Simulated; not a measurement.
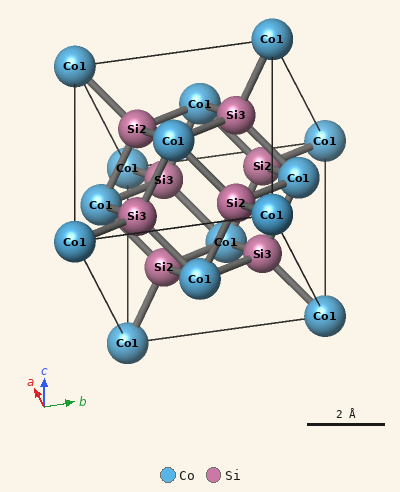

**Figure 1.** The structure as given in the input (ball-and-stick view of the cell 4 times as large as that of the calculation, set on its symmetry axes, seen at an oblique angle; atoms are numbered from 1 in the order of the input). Near neighbours in the crystal (not all of them lie inside the picture): Co has 8 Si at 2.32 Å; Si has 4 Co at 2.32 Å.

**Geometry relaxation, with input and output: CoSi₂ (part 1 of 2)**

- system: CoSi₂ (3 atoms in the cell)
- method: DFT PBEsol, scalar-relativistic, plane waves, PAW, PAW set soft_1, no spin polarisation

The structure derives from an entry of the Crystallography Open Database. Figures and captions count atoms from 1; the log counts them from 0 in places.

The program's output
```
Warning: [file] the record states the generating functional pbe (its physics header spells it `PBE`), which answers neither for hamiltonian.xc's functional nor for the pbesol family's — results may be inconsistent (PPs are generated against a specific XC)
Warning: [file] the record states the generating functional pbe (its physics header spells it `PBE`), which answers neither for hamiltonian.xc's functional nor for the pbesol family's — results may be inconsistent (PPs are generated against a specific XC)
Engine: dft, aarch64-unknown-linux-gnu
Pseudopotentials: kind: paw
Pseudopotential: Co, paw, valence charge 17, recommended cutoff 420 eV (normal), [file]
Pseudopotential: Si, paw, valence charge 4, recommended cutoff 420 eV (normal), [file]
Functional definition: PBEsol
  exchange = pbesol_x
  correlation = pbesol_c
Crystal: 3 atoms, lattice volume = 38.606 Å³
Basis set: ecut = 520 eV, 1037 PW (Γ), exchange–correlation on 60×60×60 points (8 copies of the dense FFT grid, shifted against one another)
Bands: 17, of which v1, the nominal top of the filled ones, is band 13 counted from 1 (12 counted from 0)
Symmetry: 48 space group operations
Space group: Fm-3m (ITA 225), of the structure as read, at distance tolerance 3.4e-5 Å
k-points: 104 of 2744
Non-local potential: Co, projectors of the file, l = 0: 3, l = 1: 2, l = 2: 3, l = 3: 1
Non-local potential: Si, projectors of the file, l = 0: 2, l = 1: 2, l = 2: 1
PAW form: soft (Blöchl's): semilocal exchange-correlation on the pseudo side does not see the compensation charge
PAW frozen core: Co, regenerated for the run's functional, and the local potential with it (the file was generated under x = pbe(κ = 0.804, μ = 0.2195149727645171), c = pbe(β = 0.06672455060314922))
PAW frozen core: Si, regenerated for the run's functional, and the local potential with it (the file was generated under x = pbe(κ = 0.804, μ = 0.2195149727645171), c = pbe(β = 0.06672455060314922))
PAW one-centre angular grid: Co, 590 points (default); XC on 64 Gauss nodes
PAW one-centre angular grid: Si, 110 points (default); XC on 64 Gauss nodes
Initial density: superposition of atomic densities (chi_scale 0.1, normalization cell, long waves kept (reshape's long-wave potential 0.00 eV rms))
Initial wavefunctions: pseudopotential atomic-orbital guess
Functional: x = pbesol(κ = 0.804, μ = 0.12345679012345678), c = pbesol(β = 0.046)
SCF iter   1: F=—  HF=-6338.976184 eV  |F-HF|=—  |Δ(HF+E_count)|=         —  Δρ=1.41e-1  dr2=8.53e0  ethr=3.10e-3  ⟨swp⟩=5.5  Hψ=9186  notcnv=0
preconditioner: auto → Kerker (q_TF=auto, 2.538 Å⁻¹)  [metal: Δε(μ)=0.015 eV  Ē_g=8.700 eV  σ=0.100 eV  W_gap=0.08  n_scr=14 (ndim 8)  ℏωp=24.6 eV  f_vac=0.000  D(μ)=1.21/eV (n_scr^D=14)]
SCF iter   2: F=—  HF=-6338.208530 eV  |F-HF|=—  |Δ(HF+E_count)|=   7.68e-1  Δρ=5.95e-2  dr2=2.13e0  ethr=3.10e-3  ⟨swp⟩=2.5  Hψ=3574  notcnv=0  defer=41
SCF iter   3: F=—  HF=-6337.738459 eV  |F-HF|=—  |Δ(HF+E_count)|=   4.70e-1  Δρ=2.14e-2  dr2=2.46e-1  ethr=3.10e-3  ⟨swp⟩=2.3  Hψ=3076  notcnv=0  defer=41
SCF iter   4: F=—  HF=-6337.709675 eV  |F-HF|=—  |Δ(HF+E_count)|=   2.88e-2  Δρ=9.72e-3  dr2=2.64e-2  ethr=9.83e-4  ⟨swp⟩=2.0  Hψ=3000  notcnv=0  defer=39
SCF iter   5: F=—  HF=-6337.708943 eV  |F-HF|=—  |Δ(HF+E_count)|=   7.32e-4  Δρ=3.80e-3  dr2=6.80e-3  ethr=1.06e-4  ⟨swp⟩=1.2  Hψ=1859  notcnv=0  defer=39
SCF iter   6: F=—  HF=-6337.708071 eV  |F-HF|=—  |Δ(HF+E_count)|=   8.73e-4  Δρ=9.05e-4  dr2=5.31e-4  ethr=2.72e-5  ⟨swp⟩=1.1  Hψ=1755  notcnv=0  defer=39
SCF iter   7: F=—  HF=-6337.708056 eV  |F-HF|=—  |Δ(HF+E_count)|=   1.52e-5  Δρ=1.51e-4  dr2=1.59e-5  ethr=2.12e-6  ⟨swp⟩=2.2  Hψ=2581  notcnv=0  defer=39
SCF iter   8: F=—  HF=-6337.708061 eV  |F-HF|=—  |Δ(HF+E_count)|=   5.55e-6  Δρ=1.98e-5  dr2=2.53e-7  ethr=6.37e-8  ⟨swp⟩=2.1  Hψ=2198  notcnv=0  defer=39
SCF iter   9: F=-6337.708061 eV  HF=-6337.708061 eV  |F-HF|=2.78e-9  |Δ(HF+E_count)|=   3.28e-8  Δρ=3.46e-6  dr2=4.08e-9  ethr=4.00e-10  ⟨swp⟩=6.9  Hψ=8664  notcnv=0
SCF 1 converged in 9 iterations: F = -6337.708061 eV  dr2 = 4.08e-9
  greatest PAW one-centre occupation: 1.001 electrons in one spin orbital (limit 2), on the Co atom at site 0 (counted from 0), in its partial waves of l = 1
relax step   1: F+E_penalty+E_count = -6337.70806125 eV  Δ(F+E_penalty+E_count) = +0.000e0 eV  max|allowed force component| = 1.850e-17 eV/Å  Δτ_max = 0.0000 Å  P = -5.350 GPa  Ω = 38.606 Å³  (9 SCF iters, dr2 threshold 1.00e-7 eV, accepted)
Crystal: 3 atoms, lattice volume = 37.936 Å³
Basis set: ecut = 520 eV, 965 PW (Γ), exchange–correlation on 60×60×60 points (8 copies of the dense FFT grid, shifted against one another)
Initial density: handed on by an earlier stage of this run
Initial wavefunctions: those handed on with the density
iter 1 solved again at ethr=4.17e-6 eV; its pass at ethr=3.10e-3 eV (dr2=1.04e-3 eV) is discarded
SCF iter   1: F=—  HF=-6337.724375 eV  |F-HF|=—  |Δ(HF+E_count)|=         —  Δρ=1.50e-3  dr2=1.19e-3  ethr=4.17e-6  ⟨swp⟩=1.0  Hψ=10282  notcnv=0
preconditioner: auto → Kerker (q_TF=auto, 2.545 Å⁻¹)  [metal: Δε(μ)=0.089 eV  Ē_g=8.255 eV  σ=0.100 eV  W_gap=0.40  n_scr=14 (ndim 8)  ℏωp=24.9 eV  f_vac=0.000  D(μ)=1.03/eV (n_scr^D=8)]
SCF iter   2: F=—  HF=-6337.724244 eV  |F-HF|=—  |Δ(HF+E_count)|=   1.32e-4  Δρ=9.50e-4  dr2=5.44e-4  ethr=4.17e-6  ⟨swp⟩=1.0  Hψ=1768  notcnv=0
SCF iter   3: F=—  HF=-6337.724114 eV  |F-HF|=—  |Δ(HF+E_count)|=   1.30e-4  Δρ=2.64e-4  dr2=3.67e-5  ethr=2.17e-6  ⟨swp⟩=1.8  Hψ=2366  notcnv=0
SCF iter   4: F=—  HF=-6337.724115 eV  |F-HF|=—  |Δ(HF+E_count)|=   9.71e-7  Δρ=1.25e-4  dr2=5.63e-6  ethr=1.47e-7  ⟨swp⟩=1.8  Hψ=2155  notcnv=0
SCF iter   5: F=—  HF=-6337.724116 eV  |F-HF|=—  |Δ(HF+E_count)|=   1.21e-6  Δρ=4.45e-5  dr2=9.19e-7  ethr=2.25e-8  ⟨swp⟩=1.0  Hψ=1768  notcnv=0
SCF iter   6: F=-6337.724116 eV  HF=-6337.724116 eV  |F-HF|=1.65e-9  |Δ(HF+E_count)|=   1.85e-7  Δρ=8.89e-6  dr2=3.47e-8  ethr=1.20e-9  ⟨swp⟩=5.1  Hψ=8072  notcnv=0
SCF 2 converged in 6 iterations: F = -6337.724116 eV  dr2 = 3.47e-8
relax step   2: F+E_penalty+E_count = -6337.72411601 eV  Δ(F+E_penalty+E_count) = -1.605e-2 eV  max|allowed force component| = 5.782e-17 eV/Å  Δτ_max = 0.0000 Å  P = -2.251 GPa  Ω = 37.936 Å³  energy of the carried Pulay correction = +6.601e-5 eV  (6 SCF iters, dr2 threshold 3.00e-7 eV, accepted)
Crystal: 3 atoms, lattice volume = 37.464 Å³
iter 1 solved again at ethr=2.59e-6 eV; its pass at ethr=3.10e-3 eV (dr2=6.48e-4 eV) is discarded
SCF iter   1: F=—  HF=-6337.727467 eV  |F-HF|=—  |Δ(HF+E_count)|=         —  Δρ=1.08e-3  dr2=5.99e-4  ethr=2.59e-6  ⟨swp⟩=2.0  Hψ=10273  notcnv=0
preconditioner: auto → Kerker (q_TF=auto, 2.550 Å⁻¹)  [metal: Δε(μ)=0.092 eV  Ē_g=8.345 eV  σ=0.100 eV  W_gap=0.41  n_scr=14 (ndim 8)  ℏωp=25.0 eV  f_vac=0.000  D(μ)=1.02/eV (n_scr^D=8)]
SCF iter   2: F=—  HF=-6337.727403 eV  |F-HF|=—  |Δ(HF+E_count)|=   6.44e-5  Δρ=6.89e-4  dr2=2.79e-4  ethr=2.40e-6  ⟨swp⟩=1.0  Hψ=1768  notcnv=0
SCF iter   3: F=—  HF=-6337.727337 eV  |F-HF|=—  |Δ(HF+E_count)|=   6.58e-5  Δρ=1.81e-4  dr2=1.74e-5  ethr=1.12e-6  ⟨swp⟩=1.9  Hψ=2389  notcnv=0
SCF iter   4: F=—  HF=-6337.727338 eV  |F-HF|=—  |Δ(HF+E_count)|=   7.49e-7  Δρ=9.39e-5  dr2=2.99e-6  ethr=6.96e-8  ⟨swp⟩=1.9  Hψ=2264  notcnv=0
SCF iter   5: F=—  HF=-6337.727338 eV  |F-HF|=—  |Δ(HF+E_count)|=   5.72e-7  Δρ=3.10e-5  dr2=4.57e-7  ethr=1.20e-8  ⟨swp⟩=1.0  Hψ=1768  notcnv=0
SCF iter   6: F=-6337.727339 eV  HF=-6337.727339 eV  |F-HF|=9.08e-10  |Δ(HF+E_count)|=   9.76e-8  Δρ=6.68e-6  dr2=1.95e-8  ethr=1.20e-9  ⟨swp⟩=4.9  Hψ=7420  notcnv=0
SCF 3 converged in 6 iterations: F = -6337.727339 eV  dr2 = 1.95e-8
relax step   3: F+E_penalty+E_count = -6337.72733855 eV  Δ(F+E_penalty+E_count) = -3.223e-3 eV  max|allowed force component| = 1.218e-16 eV/Å  Δτ_max = 0.0000 Å  P = +0.124 GPa  Ω = 37.464 Å³  energy of the carried Pulay correction = +1.132e-4 eV  (6 SCF iters, dr2 threshold 3.00e-7 eV, accepted)
Crystal: 3 atoms, lattice volume = 37.488 Å³
iter 1 solved again at ethr=6.34e-9 eV; its pass at ethr=3.10e-3 eV (dr2=1.58e-6 eV) is discarded
SCF iter   1: F=—  HF=-6337.727344 eV  |F-HF|=—  |Δ(HF+E_count)|=         —  Δρ=5.33e-5  dr2=1.37e-6  ethr=6.34e-9  ⟨swp⟩=2.0  Hψ=9969  notcnv=0
preconditioner: auto → Kerker (q_TF=auto, 2.550 Å⁻¹)  [metal: Δε(μ)=0.094 eV  Ē_g=8.336 eV  σ=0.100 eV  W_gap=0.42  n_scr=14 (ndim 8)  ℏωp=25.0 eV  f_vac=0.000  D(μ)=1.02/eV (n_scr^D=8)]
SCF iter   2: F=—  HF=-6337.727345 eV  |F-HF|=—  |Δ(HF+E_count)|=   1.22e-6  Δρ=3.28e-5  dr2=5.90e-7  ethr=5.50e-9  ⟨swp⟩=1.0  Hψ=1768  notcnv=0
SCF iter   3: F=—  HF=-6337.727345 eV  |F-HF|=—  |Δ(HF+E_count)|=   1.57e-7  Δρ=1.21e-5  dr2=7.00e-8  ethr=2.36e-9  ⟨swp⟩=1.8  Hψ=2392  notcnv=0
iter 4 did not close the SCF: its close was put off for the readings that it lacked (scf_convergence_deferred on its scf_iter line)
SCF iter   4: F=-6337.727345 eV  HF=-6337.727345 eV  |F-HF|=1.61e-9  |Δ(HF+E_count)|=   5.91e-9  Δρ=3.05e-6  dr2=3.99e-9  ethr=2.80e-10  ⟨swp⟩=1.2  Hψ=1822  notcnv=0
iter 5 did not close the SCF: its close was put off for the readings that it lacked (scf_convergence_deferred on its scf_iter line)
SCF iter   5: F=-6337.727345 eV  HF=-6337.727345 eV  |F-HF|=3.35e-10  |Δ(HF+E_count)|=   1.83e-9  Δρ=1.93e-6  dr2=1.50e-9  ethr=1.60e-11  ⟨swp⟩=2.4  Hψ=2867  notcnv=0
SCF iter   6: F=-6337.727345 eV  HF=-6337.727345 eV  |F-HF|=7.28e-12  |Δ(HF+E_count)|=  1.67e-10  Δρ=3.01e-7  dr2=3.84e-11  ethr=6.01e-12  ⟨swp⟩=1.5  Hψ=5003  notcnv=0
SCF 4 converged in 6 iterations: F = -6337.727345 eV  dr2 = 3.84e-11
relax step   4: F+E_penalty+E_count = -6337.72734534 eV  Δ(F+E_penalty+E_count) = -6.783e-6 eV  max|allowed force component| = 1.542e-16 eV/Å  Δτ_max = 0.0000 Å  P = +0.001 GPa  Ω = 37.488 Å³  energy of the carried Pulay correction = +1.109e-4 eV  (6 SCF iters, dr2 threshold 3.83e-8 eV, accepted)
Initial wavefunctions: pseudopotential atomic-orbital guess (no wavefunctions were taken with the density)
iter 1 solved again at ethr=8.68e-7 eV; its pass at ethr=3.10e-3 eV (dr2=2.17e-4 eV) is discarded
SCF iter   1: F=—  HF=-6337.727235 eV  |F-HF|=—  |Δ(HF+E_count)|=         —  Δρ=1.31e-5  dr2=5.53e-9  ethr=8.68e-7  ⟨swp⟩=2.9  Hψ=13798  notcnv=0
eigensolver tolerance schedule: the retry pair's looser diagonalisation over-reported the residual by 39258.80 of it (diagonalisation noise at an unbounded share of the residual, at the tolerance the schedule requests for it); recorded, not acted on — ethr = c·dr2/N_el stays at c = 1.0e-1
SCF iter   2: F=—  HF=-6337.727239 eV  |F-HF|=—  |Δ(HF+E_count)|=   4.78e-6  Δρ=8.45e-6  dr2=7.13e-9  ethr=2.21e-11  ⟨swp⟩=3.0  Hψ=3933  notcnv=0
SCF iter   3: F=—  HF=-6337.727239 eV  |F-HF|=—  |Δ(HF+E_count)|=   3.27e-9  Δρ=1.62e-6  dr2=1.33e-10  ethr=2.21e-11  ⟨swp⟩=1.0  Hψ=1783  notcnv=0
SCF iter   4: F=—  HF=-6337.727239 eV  |F-HF|=—  |Δ(HF+E_count)|=  2.21e-10  Δρ=5.31e-7  dr2=7.50e-11  ethr=1.00e-12  ⟨swp⟩=2.1  Hψ=2552  notcnv=0
iter 5 did not close the SCF: its close was put off for the readings that it lacked (scf_convergence_deferred on its scf_iter line)
SCF iter   5: F=-6337.727239 eV  HF=-6337.727239 eV  |F-HF|=1.27e-11  |Δ(HF+E_count)|=  1.36e-11  Δρ=2.10e-7  dr2=1.31e-11  ethr=1.00e-12  ⟨swp⟩=1.0  Hψ=1768  notcnv=0
SCF iter   6: F=-6337.727239 eV  HF=-6337.727239 eV  |F-HF|=0.00e0  |Δ(HF+E_count)|=  1.82e-12  Δρ=4.26e-8  dr2=5.78e-13  ethr=1.00e-12  ⟨swp⟩=4.1  Hψ=7432  notcnv=0
SCF 5 converged in 6 iterations: F = -6337.727239 eV  dr2 = 5.78e-13
relax step   5: F+E_penalty+E_count = -6337.72723930 eV  Δ(F+E_penalty+E_count) = +1.060e-4 eV  max|allowed force component| = 1.557e-16 eV/Å  Δτ_max = 0.0000 Å  P = -0.000 GPa  Ω = 37.488 Å³  stress off target by 3.25e-4 GPa  SCF on the basis re-selected at this cell (its energy is not comparable with the rows above)  (6 SCF iters)
```

Run time: a run of the PBEsol cell relaxation behind this (3 atoms in its input) took 24 s (wall time) on 2 threads of Arm Neoverse N1, with a peak memory of 0.39 GiB. The command was `dft run input.yaml --threads 2 --pin off --max-ram 4096MiB --backend cpu --events-out ev --progress --plain --runs-dir out`. The host was shared with other jobs. The program was a development build.
